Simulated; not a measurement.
Sc₄Mo (5 atoms in the cell), run with an electronic-structure code.

```
crystal:
  lattice:
    - [3.2248025679, 0.0, 0.0]
    - [-1.6124012839, 2.792760946, 0.0]
    - [0.0, 0.0, 12.4088640958]
  atoms:
    - { symbol: Sc, position: [0.3333333333, 0.6666666667, 0.8306643144] }
    - { symbol: Sc, position: [0.3333333333, 0.6666666667, 0.3962211342], spin: 0.17 }
    - { symbol: Sc, position: [0.6666666667, 0.3333333333, 0.1693356856] }
    - { symbol: Sc, position: [0.6666666667, 0.3333333333, 0.6037788658], spin: 0.17 }
    - { symbol: Mo, position: [0.0, 0.0, 0.0], spin: 0.28 }
basis:
  ecutwfc: "50 eV"
kpoints:
  mp_grid: { grid: [12, 12, 4] }
hamiltonian:
  xc: pbe
scf:
  occupations: { method: gaussian, width: 0.1 }
  max_iter: 75
output:
  forces: true
  eigenvalues: true
  stress: true
magnetization:
  spin_polarized: true
```

Run as:
```bash
dft run input.yaml --threads 1 --pin off --max-ram 2560MiB --backend cpu --events-out ev --progress --plain --runs-dir out
```

How does the iteration go?

The run converged; it took 26 iterations. The residual comes down, with one marked jump up, by about 3 orders of magnitude, at step 10. The net moment goes from 0.08 to 0.00 μB per cell. ∫|m| ends at 0.0 μB, so the magnetism dies out. The input holds a fault (a cutoff far too low). The SCF closed all the same, which doesn't make the results meaningful for the real system.

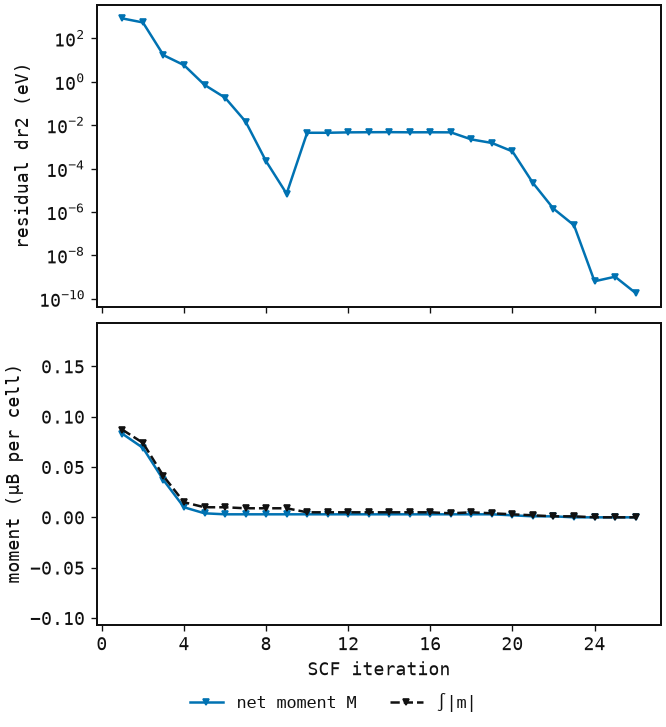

SCF iterations of a calculation: density residual dr2, magnetic moments. dr2 is the charge part; the magnetisation has a residual of its own.

Timing: the run behind this (5 atoms in its input) took 9.8 s (wall time) on one thread of Intel Xeon Platinum 8488C (Sapphire Rapids), with a peak memory of 0.4 GiB. The host was shared, so the time is rough. The program was a development build.
